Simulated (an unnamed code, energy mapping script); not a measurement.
# MnAs: energy mapping under r²SCAN

How strongly do the moments of MnAs couple under r²SCAN? The plan is to run several orders and fit a Heisenberg model.

Calculated with the unnamed code; r²SCAN; plane waves, collinear spin, no spin–orbit coupling.

The database entry behind the starting cell differs from later determinations by our own check (0.1 to 0.3 % short, probably kX units), so it need not match the best structure at ambient conditions.

In doubt: warnings of the run leave room for a lower electronic state (steps 3, 5), so energies may not be the lowest and differences between runs may mislead.

**1. Starting point**

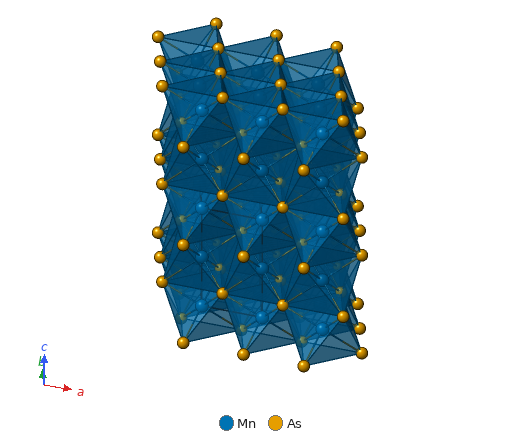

The starting structure, seen from a free direction (manganese blue, arsenic orange). 2×2×2 cells are drawn. Some periodic images of atoms are drawn too.

The meta-GGA has less self-interaction than a GGA and tends to give larger moments than a GGA does.

**2. Run 1 (parallel; cell A, 4 atoms)**

The parallel order is the zero of energy for this cell and mesh.

Contents of input.yaml:

```yaml
crystal:
  lattice:
    - [3.71, 0.0, 0.0]
    - [-1.855, 3.212954248, 0.0]
    - [0.0, 0.0, 5.691]
  atoms:
    - { symbol: Mn, position: [0.0, 0.0, 0.0], spin: 3.5 }
    - { symbol: Mn, position: [0.0, 0.0, 0.5], spin: 3.5 }
    - { symbol: As, position: [0.333333333, 0.666666667, 0.25] }
    - { symbol: As, position: [0.666666667, 0.333333333, 0.75] }
magnetization:
  spin_polarized: true
kpoints:
  mp_grid: { grid: [12, 12, 7] }
hamiltonian:
  xc: r2scan
scf:
  occupations: { method: fermi_dirac, width: 0.1 }
output:
  eigenvalues: true
```

Command:

```console
$ dft run input.yaml --threads 4 --pin off --max-ram 8192MiB --backend cpu --events-out ev --progress --plain --runs-dir out
```

Numbers of over 12 decimals in the logs are rounded to 6 here.

The program printed:

```text
Engine: dft, aarch64-unknown-linux-gnu
Pseudopotentials: kind: paw
Pseudopotential: Mn, paw, valence charge 15, recommended cutoff 500 eV (meta_gga), Mn.paw
Pseudopotential: As, paw, valence charge 15, recommended cutoff 500 eV (meta_gga), As.paw
Functional definition: r2SCAN
  parameter k0 = 0.174
  parameter k1 = 0.065
  parameter a1 = 4.9479
  exchange = r2scan_x(k0 = k0, k1 = k1, a1 = a1)
  correlation = r2scan_c
Crystal: 4 atoms, lattice volume = 67.837 Å³
Basis set: ecut = 500 eV, 1725 PW (Γ), exchange–correlation on 120×120×180 points (64 copies of the dense FFT grid, shifted against one another)
Bands: 41, of which v1, the nominal top of the filled ones, is band 30 counted from 1 (29 counted from 0)
Symmetry: 24 space group operations
Space group: P63/mmc (ITA 194), of the structure as read, at distance tolerance 4.1e-5 Å
Magnetic group: BNS 194.263 (UNI 1493), of the structure as read, at distance tolerance 4.1e-5 Å
k-points: 76 of 1008
Non-local potential: Mn, projectors of the file, l = 0: 3, l = 1: 2, l = 2: 3, l = 3: 1
Non-local potential: As, projectors of the file, l = 0: 2, l = 1: 2, l = 2: 3, l = 3: 1
PAW form: soft (Blöchl's): semilocal exchange-correlation on the pseudo side does not see the compensation charge
PAW frozen core: Mn, regenerated for the run's functional (the file was generated under x = pbe(κ = 0.804, μ = 0.219515), c = pbe(β = 0.066725))
PAW frozen core: As, regenerated for the run's functional (the file was generated under x = pbe(κ = 0.804, μ = 0.219515), c = pbe(β = 0.066725))
PAW one-centre angular grid: Mn, 590 points (default); XC on 160 Gauss nodes
PAW one-centre angular grid: As, 590 points (default); XC on 160 Gauss nodes
Initial density: superposition of atomic densities (chi_scale 0.1, normalization cell)
Starting moments: Σ|m| = 7 μB on 2 of 4 sites
Initial wavefunctions: pseudopotential atomic-orbital guess
Functional: x = r2scan, c = r2scan; τ floored in thin density (d = 2e-4 eV/Å³)
iter 1 solved again at ethr=9.42e-4 eV; its pass at ethr=3.10e-3 eV (dr2=5.65e-1 eV) is discarded
SCF iter   1: F=—  HF=-17537.701590 eV  |F-HF|=—  |Δ(HF+E_count)|=         —  Δρ=3.59e-2 (↑2.03e-2 ↓3.59e-2)  dr2=6.03e-1  dr2_τ=9.24e-3  dr2_m=3.82e-1  M=7.024 μB ∫|m|=7.604 μB  β_m=1.00  ethr=9.42e-4  ⟨swp⟩=2.6  Hψ=31457  notcnv=0
Mixer restart at iter 1: flushing history
eigensolver tolerance schedule calibrated: the retry pair's looser diagonalisation under-reported the residual by θ = 0.06 (0.12/decade); ethr = c·dr2/N_el runs at the constant in force after the calibration composes with the one it found (an armed cap, an earlier calibration), c = 6.8e-2
preconditioner: auto → Kerker (q_TF=auto, 2.673 Å⁻¹)  [metal: Δε(μ)=0.006 eV  Ē_g=9.019 eV  σ=0.100 eV  W_gap=0.02  n_scr=22 (ndim 8)  ℏωp=22.1 eV  f_vac=0.000  D(μ)=2.07/eV (n_scr^D=22)]
spin=Collinear: Kerker preconditioning applied to the charge; magnetization (m = ρ↑ − ρ↓) channel mixes plain (no charge-response kernel on spin).
SCF iter   2: F=—  HF=-17537.915604 eV  |F-HF|=—  |Δ(HF+E_count)|=   2.14e-1  Δρ=1.32e-2 (↑1.32e-2 ↓1.21e-2)  dr2=2.42e-1  dr2_τ=1.78e-3  dr2_m=3.08e-2  M=7.031 μB ∫|m|=7.871 μB  β_m=1.00  ethr=6.84e-4  ⟨swp⟩=3.3  Hψ=14074  notcnv=0  defer=100  κ⁻¹=1.0e0(r=1)
SCF iter   3: F=—  HF=-17537.665039 eV  |F-HF|=—  |Δ(HF+E_count)|=         —  Δρ=1.52e-2 (↑1.41e-2 ↓1.52e-2)  dr2=1.53e-1  dr2_τ=1.57e-3  dr2_m=9.63e-2  M=7.385 μB ∫|m|=8.386 μB  β_m=1.00  ethr=2.74e-4  ⟨swp⟩=2.0  Hψ=8501  notcnv=0  defer=242
Mixer restart at iter 3: flushing history
SCF iter   4: F=—  HF=-17538.920472 eV  |F-HF|=—  |Δ(HF+E_count)|=    1.26e0  Δρ=1.49e-2 (↑1.49e-2 ↓1.19e-2)  dr2=4.62e-1  dr2_τ=1.65e-3  dr2_m=2.95e-3  M=7.298 μB ∫|m|=8.331 μB  β_m=1.00  ethr=5.67e-5  ⟨swp⟩=2.0  Hψ=12199  notcnv=0  defer=265
SCF iter   5: F=—  HF=-17538.935924 eV  |F-HF|=—  |Δ(HF+E_count)|=   1.55e-2  Δρ=1.00e-2 (↑4.94e-3 ↓1.00e-2)  dr2=1.88e-1  dr2_τ=1.79e-3  dr2_m=4.81e-3  M=7.249 μB ∫|m|=8.252 μB  β_m=1.00  ethr=5.67e-5  ⟨swp⟩=2.0  Hψ=12794  notcnv=0  defer=261  κ⁻¹=1.0e0(r=1)
SCF iter   6: F=—  HF=-17538.963615 eV  |F-HF|=—  |Δ(HF+E_count)|=   2.77e-2  Δρ=2.96e-3 (↑2.96e-3 ↓2.77e-3)  dr2=3.91e-2  dr2_τ=1.14e-4  dr2_m=5.34e-5  M=7.204 μB ∫|m|=8.176 μB  β_m=1.00  ethr=5.67e-5  ⟨swp⟩=2.0  Hψ=12190  notcnv=0  defer=267  κ⁻¹=1.2e-1(r=2)
SCF iter   7: F=—  HF=-17538.960676 eV  |F-HF|=—  |Δ(HF+E_count)|=   2.94e-3  Δρ=2.42e-3 (↑2.21e-3 ↓2.42e-3)  dr2=1.80e-2  dr2_τ=1.91e-4  dr2_m=1.36e-4  M=7.195 μB ∫|m|=8.166 μB  β_m=1.00  ethr=4.44e-5  ⟨swp⟩=1.7  Hψ=7160  notcnv=0  defer=267  κ⁻¹=6.8e-3(r=3)
[...]
SCF iter  10: F=—  HF=-17538.963019 eV  |F-HF|=—  |Δ(HF+E_count)|=   2.15e-3  Δρ=4.94e-4 (↑4.94e-4 ↓4.43e-4)  dr2=6.58e-4  dr2_τ=4.72e-6  dr2_m=3.39e-6  M=7.213 μB ∫|m|=8.185 μB  β_m=1.00  ethr=1.72e-6  ⟨swp⟩=2.0  Hψ=7869  notcnv=0  defer=271  κ⁻¹=4.0e-5(r=6)
SCF iter  11: F=—  HF=-17538.963427 eV  |F-HF|=—  |Δ(HF+E_count)|=   4.08e-4  Δρ=1.88e-4 (↑1.88e-4 ↓1.10e-4)  dr2=4.05e-5  dr2_τ=3.16e-7  dr2_m=3.23e-6  M=7.221 μB ∫|m|=8.191 μB  β_m=1.00  ethr=7.46e-7  ⟨swp⟩=2.0  Hψ=10835  notcnv=0  defer=271  κ⁻¹=1.1e-5(r=7)
SCF iter  12: F=—  HF=-17538.963465 eV  |F-HF|=—  |Δ(HF+E_count)|=   3.83e-5  Δρ=5.76e-5 (↑5.74e-5 ↓5.76e-5)  dr2=6.77e-6  dr2_τ=5.95e-8  dr2_m=1.04e-7  M=7.218 μB ∫|m|=8.188 μB  β_m=1.00  ethr=4.59e-8  ⟨swp⟩=2.0  Hψ=10701  notcnv=0  defer=271  κ⁻¹=5.6e-6(r=8)
SCF iter  13: F=—  HF=-17538.963480 eV  |F-HF|=—  |Δ(HF+E_count)|=   1.49e-5  Δρ=3.36e-5 (↑3.36e-5 ↓3.33e-5)  dr2=2.01e-6  dr2_τ=1.54e-8  dr2_m=9.03e-9  M=7.218 μB ∫|m|=8.187 μB  β_m=1.00  ethr=7.68e-9  ⟨swp⟩=2.0  Hψ=10806  notcnv=0  defer=271  κ⁻¹=2.5e-6(r=8)
SCF iter  14: F=—  HF=-17538.963489 eV  |F-HF|=—  |Δ(HF+E_count)|=   9.30e-6  Δρ=9.31e-6 (↑9.31e-6 ↓6.77e-6)  dr2=1.30e-7  dr2_τ=1.20e-9  dr2_m=1.09e-8  M=7.218 μB ∫|m|=8.187 μB  β_m=1.00  ethr=2.27e-9  ⟨swp⟩=2.0  Hψ=10928  notcnv=0  defer=271  κ⁻¹=1.3e-6(r=8)
SCF iter  15: F=—  HF=-17538.963490 eV  |F-HF|=—  |Δ(HF+E_count)|=   8.00e-7  Δρ=5.32e-6 (↑5.32e-6 ↓5.01e-6)  dr2=5.89e-8  dr2_τ=6.66e-10  dr2_m=3.60e-9  M=7.218 μB ∫|m|=8.187 μB  β_m=1.00  ethr=1.48e-10  ⟨swp⟩=2.0  Hψ=10818  notcnv=0  defer=271  κ⁻¹=3.1e-7(r=8)
SCF iter  16: F=—  HF=-17538.963491 eV  |F-HF|=—  |Δ(HF+E_count)|=   4.53e-7  Δρ=6.20e-6 (↑6.20e-6 ↓5.74e-6)  dr2=7.77e-8  dr2_τ=4.43e-10  dr2_m=6.25e-10  M=7.218 μB ∫|m|=8.187 μB  β_m=1.00  ethr=6.68e-11  ⟨swp⟩=2.0  Hψ=10933  notcnv=0  defer=271  κ⁻¹=6.7e-6(r=8)
SCF iter  17: F=—  HF=-17538.963491 eV  |F-HF|=—  |Δ(HF+E_count)|=   4.69e-7  Δρ=4.14e-6 (↑4.14e-6 ↓2.13e-6)  dr2=1.40e-8  dr2_τ=8.20e-11  dr2_m=1.32e-9  M=7.217 μB ∫|m|=8.187 μB  β_m=1.00  ethr=6.68e-11  ⟨swp⟩=2.0  Hψ=10791  notcnv=0  defer=271  κ⁻¹=1.4e-6(r=8)
SCF iter  18: F=—  HF=-17538.963491 eV  |F-HF|=—  |Δ(HF+E_count)|=   4.64e-8  Δρ=1.62e-6 (↑1.62e-6 ↓1.51e-6)  dr2=2.28e-9  dr2_τ=6.60e-11  dr2_m=1.65e-10  M=7.217 μB ∫|m|=8.187 μB  β_m=1.00  ethr=1.59e-11  ⟨swp⟩=2.0  Hψ=10913  notcnv=0  defer=271  κ⁻¹=8.9e-7(r=8)
SCF iter  19: F=-17538.963491 eV  HF=-17538.963491 eV  |F-HF|=1.15e-8  |Δ(HF+E_count)|=   4.24e-8  Δρ=2.61e-6 (↑1.41e-6 ↓2.61e-6)  dr2=1.30e-8  dr2_τ=4.65e-11  dr2_m=3.15e-10  M=7.217 μB ∫|m|=8.187 μB  ethr=2.59e-12  ⟨swp⟩=6.1  Hψ=22672  notcnv=0
SCF 1 converged in 19 iterations: F = -17538.963491 eV  dr2 = 1.30e-8
  greatest PAW one-centre occupation: 1.004 electrons in one spin orbital (limit 2), on the Mn atom at site 1 (counted from 0), in its partial waves of l = 1
this state was not tested for a lower state beside it, because the mixer in use, unlike msr1, does not test its closes by its own steps (another_mixer; see scf.mixing.algorithm and scf.lower_state_search)
SCF converged after 19 iterations
Magnetization: 7.2173 μB (33.6087 up, 26.3913 down)
Absolute magnetization: 8.1857 μB (∫|ρ↑−ρ↓|, with the PAW one-centre terms)
Spin contamination: 0.4140 ħ² per cell (⟨S²⟩ above its minimum at these occupations)
Per-site moments (μB) at R_I (Å): [(3.666542, 1.060715), (3.666542, 1.060715), (-0.160979, 1.060715), (-0.160979, 1.060715)]
Free energy (F): -17538.963491 eV
Harris-Foulkes:  -17538.963491 eV  (|F-HF|=1.15e-8)
Internal energy: -17538.908354 eV  (E = F + TS)
E sigma→0 (E₀):  -17538.935923 eV
Entropy (-TS):   -0.055137 eV (-13.784 meV/atom)
Fermi energy:    13.380588 eV
--- Per-component energies (eV) ---
  E_band       = -974.136730
  E_kinetic    = 812.154089
  E_local      = -7137.126963  (includes V_loc(G=0)·N_el)
  E_nonlocal   = -840.539285
  E_hartree    = 3426.659017
  E_xc         = -366.773894
  E_vxc        = -489.556575  (∫ρ·V_xc dr)
  E_paw        = -6325.043531  (= ΣΔE_a)
  E_vpaw       = -202.875148  (= ΣTr[D̂ρ^β])
  E_aug_tail   = -0.000023  (compensation charges beyond the density's cutoff)
  E_vtau       = 30.481926  (kinetic-family band-sum trace: ∫τ·v_τ [+ j·A + Jᵃ·Aᵃ] dr)
  E_ewald      = -7104.756863
  E_core_change = -3.480902  (= ΣΔE_core)
  E_smearing   = -0.055137  (= −TS)
  E_closure    = -0.000000  (closes the sum)
  Σ components = -17538.963491   (vs F -17538.963491, Δ=0.00e0)
--- Band table (eV; the first three rows and the last of 152) ---
  k-point 0 ↑: bands = [... 26 lower, 9.7231, 9.7231, 10.5484, 10.5484, 11.8684, 13.7891, 13.7891, 14.8121, ... 7 higher]
  k-point 1 ↑: bands = [... 26 lower, 9.6612, 9.6612, 10.4380, 10.4380, 11.7878, 13.9638, 13.9638, 14.2666, ... 7 higher]
  k-point 2 ↑: bands = [... 26 lower, 9.5960, 9.5960, 10.1964, 10.1964, 11.6259, 13.1604, 14.3909, 14.3909, ... 7 higher]
  k-point 75 ↓: bands = [... 26 lower, 14.4053, 14.5304, 14.5304, 14.6998, 15.1725, 15.1725, 15.6321, 15.6321, ... 7 higher]
```

The job ended after 27 s (4 threads of Arm Neoverse V1, shared host; peak memory 0.82 GiB).

Spin moment in the sphere by atom:

| atom | spin moment in the sphere (μB) |
| --- | --- |
| Mn1 | 3.67 |
| Mn2 | 3.67 |
| As3 | -0.16 |
| As4 | -0.16 |

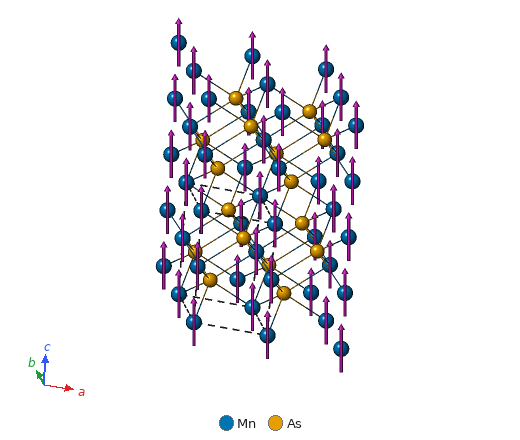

Spin moment in the sphere as arrows, the longest 3.67 μB. Up and down stand for the sign. Arrows give size and sign along the axis of quantisation, drawn up and down the page. Bonds to atoms that aren't drawn are left out. 2×2×2 cells are drawn. Some periodic images of atoms are drawn too.

The run ends ferromagnetic.

**3. Run 2 (compensated +−; cell A, 4 atoms)**

This order reverses 2 of the 2 neighbours at 2.85 Å, 0 of the 6 neighbours at 3.71 Å and 12 of the 12 neighbours at 4.68 Å, counted for an average magnetic atom.

input.yaml, as its differences from that of step 2:

```diff
@@ -7,3 +7,3 @@
     - { symbol: Mn, position: [0.0, 0.0, 0.0], spin: 3.5 }
-    - { symbol: Mn, position: [0.0, 0.0, 0.5], spin: 3.5 }
+    - { symbol: Mn, position: [0.0, 0.0, 0.5], spin: -3.5 }
     - { symbol: As, position: [0.333333333, 0.666666667, 0.25] }
```

The program printed:

```text
[...]
Crystal: 4 atoms, lattice volume = 67.837 Å³
Basis set: ecut = 500 eV, 1725 PW (Γ), exchange–correlation on 120×120×180 points (64 copies of the dense FFT grid, shifted against one another)
Bands: 41, of which v1, the nominal top of the filled ones, is band 30 counted from 1 (29 counted from 0)
Symmetry: 12 space group operations
[...]
k-points: 112 of 1008
[...]
Starting moments: Σ|m| = 7 μB on 2 of 4 sites
Starting magnetic order: altermagnet, g-wave, bulk spin-momentum locking; spin-degenerate planes through Γ normal to [0 0 1], [1 -1 0], [1 2 0], [2 1 0] of the run's lattice
[...]
SCF iter  15: F=-17538.693660 eV  HF=-17538.693660 eV  |F-HF|=3.27e-9  |Δ(HF+E_count)|=   1.02e-7  Δρ=3.19e-6 (↑3.19e-6 ↓2.72e-6)  dr2=1.07e-8  dr2_τ=1.44e-10  dr2_m=1.42e-9  M=0.000 μB ∫|m|=7.657 μB  ethr=4.70e-11  ⟨swp⟩=6.2  Hψ=33786  notcnv=0
SCF 1 converged in 15 iterations: F = -17538.693660 eV  dr2 = 1.07e-8
[...]
WARN: an SCF from ferromagnetic starting moments (-3.55, -3.55, 0.00, 0.00 Bohr magnetons, atom by atom) was not made, by what the run has read of turns of its moments that order reads lower: the deck asks for what bars it, or types moments that do (magnetization.spin_polarized, in the input reference, names some of the keys), or the run goes by scf.lower_state_search: light, the default, which as a rule tries one only behind a close that has lost an order of both signs, or on which an open d or half-filled 4f shell of a PAW file has lost a moment that was set nearer to Hund's than to what is left; [rest of the remark cut]
[...]
SCF converged after 15 iterations
Magnetization: 0.0000 μB (30.0000 up, 30.0000 down)
Absolute magnetization: 7.6627 μB (∫|ρ↑−ρ↓|, with the PAW one-centre terms)
[...]
Per-site moments (μB) at R_I (Å): [(3.510429, 1.060715), (-3.510425, 1.060715), (-4.2608348322556995e-7, 1.060715), (-4.260834833022897e-7, 1.060715)]
Free energy (F): -17538.693660 eV
[...]
Internal energy: -17538.600760 eV  (E = F + TS)
E sigma→0 (E₀):  -17538.647210 eV
Entropy (-TS):   -0.092901 eV (-23.225 meV/atom)
Fermi energy:    13.099497 eV
[...]
--- Band table (eV; the first three rows and the last of 224) ---
  k-point 0 ↑: bands = [... 26 lower, 12.2382, 12.2382, 13.6898, 13.6898, 14.5565, 14.5565, 14.6360, 15.2322, ... 7 higher]
  k-point 1 ↑: bands = [... 26 lower, 11.9910, 11.9910, 13.9594, 13.9594, 14.0381, 14.5671, 14.5671, 15.1703, ... 7 higher]
  k-point 2 ↑: bands = [... 26 lower, 11.5750, 11.5750, 12.8851, 14.3082, 14.3082, 14.7275, 14.7275, 14.9370, ... 7 higher]
  k-point 111 ↓: bands = [... 26 lower, 10.2630, 10.5520, 10.5520, 13.0405, 13.0405, 14.6207, 15.1974, 15.1974, ... 7 higher]
```

Run time: 33 s. Hardware: 4 threads; peak memory 0.97 GiB; 2.1 min of CPU time.

Spin moment in the sphere by atom:

| atom | spin moment in the sphere (μB) |
| --- | --- |
| Mn1 | 3.51 |
| Mn2 | -3.51 |
| As3 | 0.00 |
| As4 | 0.00 |

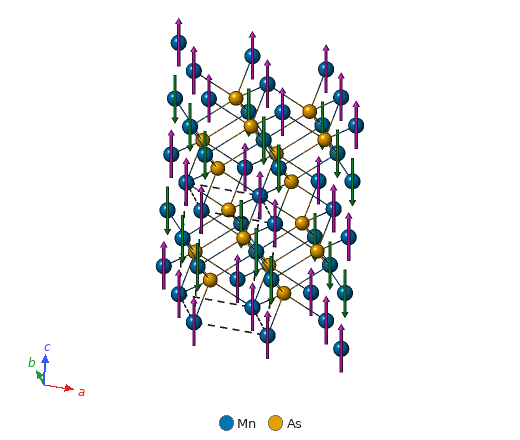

Spin moment in the sphere as arrows, the longest 3.51 μB. Up and down stand for the sign. Arrows give size and sign along the axis of quantisation, drawn up and down the page. The two directions have two colours. Bonds to atoms that aren't drawn are left out. 2×2×2 cells are drawn. Some periodic images of atoms are drawn too.

The run ends antiferromagnetic, 144.36 meV a magnetic atom above the parallel order of its cell (energies taken at zero occupation width, not the printed F).

**4. Parallel start in cell B (8 atoms)**

A new cell needs its own zero of energy.

Contents of input.yaml:

```yaml
crystal:
  lattice:
    - [-3.71, 0.0, 0.0]
    - [0.0, 0.0, -5.691]
    - [0.0, -6.425908496, 0.0]
  atoms:
    - { symbol: Mn, position: [0.5, 0.0, 0.5], spin: 3.5 }
    - { symbol: Mn, position: [0.0, 0.0, 0.0], spin: 3.5 }
    - { symbol: Mn, position: [0.5, 0.5, 0.5], spin: 3.5 }
    - { symbol: Mn, position: [0.0, 0.5, 0.0], spin: 3.5 }
    - { symbol: As, position: [0.500000001, 0.75, 0.166666666] }
    - { symbol: As, position: [0.0, 0.75, 0.666666666] }
    - { symbol: As, position: [0.0, 0.25, 0.333333334] }
    - { symbol: As, position: [0.499999999, 0.25, 0.833333334] }
magnetization:
  spin_polarized: true
kpoints:
  mp_grid: { grid: [10, 7, 6] }
hamiltonian:
  xc: r2scan
scf:
  occupations: { method: fermi_dirac, width: 0.1 }
output:
  eigenvalues: true
```

The program printed:

```text
[...]
Crystal: 8 atoms, lattice volume = 135.674 Å³
Basis set: ecut = 500 eV, 3439 PW (Γ), exchange–correlation on 120×180×192 points (64 copies of the dense FFT grid, shifted against one another)
Bands: 81, of which v1, the nominal top of the filled ones, is band 60 counted from 1 (59 counted from 0)
Symmetry: 16 space group operations
[...]
k-points: 96 of 420
[...]
k-point 0 ↑: bands = [... 56 lower, 10.2381, 10.3269, 10.5153, 10.5513, 10.5515, 10.7149, 11.0218, 11.8728, ... 17 higher]
  k-point 1 ↑: bands = [... 56 lower, 10.2512, 10.4299, 10.5139, 10.5171, 10.5486, 11.0677, 11.2853, 11.8573, ... 17 higher]
  k-point 2 ↑: bands = [... 56 lower, 10.2898, 10.4324, 10.5228, 10.5413, 10.6871, 11.4725, 11.8058, 11.8325, ... 17 higher]
  k-point 95 ↓: bands = [... 56 lower, 15.0268, 15.0268, 15.0684, 15.0684, 15.1210, 15.1210, 15.2765, 15.2765, ... 17 higher]
[key lines of the parts left out:]
SCF converged after 18 iterations
Magnetization: 14.4152 μB (67.2076 up, 52.7924 down)
Free energy (F): -35077.929445 eV
Fermi energy:    13.384535 eV
```

Run time: 2.6 min. Hardware: 4 threads; peak memory 2.2 GiB.

The run ends ferromagnetic. For each magnetic atom its energy differs from the parallel run of the first cell by -1.20 meV, an error that one common reference would have brought in.

**5. Order 4: compensated +−−+, cell B of 8 atoms**

This order reverses 2 of the 2 neighbours at 2.85 Å, 4 of the 6 neighbours at 3.71 Å and 4 of the 12 neighbours at 4.68 Å, counted for an average magnetic atom.

input.yaml, as its differences from that of step 4:

```diff
@@ -7,4 +7,4 @@
     - { symbol: Mn, position: [0.5, 0.0, 0.5], spin: 3.5 }
-    - { symbol: Mn, position: [0.0, 0.0, 0.0], spin: 3.5 }
-    - { symbol: Mn, position: [0.5, 0.5, 0.5], spin: 3.5 }
+    - { symbol: Mn, position: [0.0, 0.0, 0.0], spin: -3.5 }
+    - { symbol: Mn, position: [0.5, 0.5, 0.5], spin: -3.5 }
     - { symbol: Mn, position: [0.0, 0.5, 0.0], spin: 3.5 }
```

The program printed:

```text
[...]
Crystal: 8 atoms, lattice volume = 135.674 Å³
Basis set: ecut = 500 eV, 3439 PW (Γ), exchange–correlation on 120×180×192 points (64 copies of the dense FFT grid, shifted against one another)
Bands: 81, of which v1, the nominal top of the filled ones, is band 60 counted from 1 (59 counted from 0)
Symmetry: 8 space group operations
[...]
k-points: 96 of 420
[...]
k-point 0 ↑: bands = [... 56 lower, 12.5948, 12.7027, 13.5706, 13.7320, 13.7416, 14.0382, 14.5756, 14.6876, ... 17 higher]
  k-point 1 ↑: bands = [... 56 lower, 12.5180, 12.7236, 12.9655, 13.4966, 13.8309, 13.9669, 14.6850, 14.8046, ... 17 higher]
  k-point 2 ↑: bands = [... 56 lower, 11.9638, 12.2761, 12.7904, 13.1489, 13.9719, 14.1084, 14.6747, 14.8670, ... 17 higher]
  k-point 95 ↓: bands = [... 56 lower, 11.3134, 11.3134, 13.1275, 13.1275, 13.5995, 13.5995, 14.6137, 14.6137, ... 17 higher]
[key lines of the parts left out:]
SCF converged after 16 iterations
Magnetization: 0.0000 μB (60.0000 up, 60.0000 down)
Free energy (F): -35077.625229 eV
Fermi energy:    13.272041 eV
```

It took 85 s on 4 threads; peak memory 2 GiB.

The run ends antiferromagnetic, 78.20 meV a magnetic atom above the parallel order of its cell (energies taken at zero occupation width, not the printed F).

[end of part 1 of 2]

[Logs and program files are shortened in this print: banners, set-up blocks, solver, clock and traceback lines can be left out without a mark of their own.]

[Logs are printed without paths, hosts, clocks, repeated set-up lines and the standing remarks that a program may print on its own settings, such as how far it seeks lower states.]

[Hosts, paths, dates, database ids (printed as entryN), source tags and the programs' standing remarks are cut or masked in the printed files.]

[Where a cell is said to come from a database of computed structures, the database is the Materials Project.]
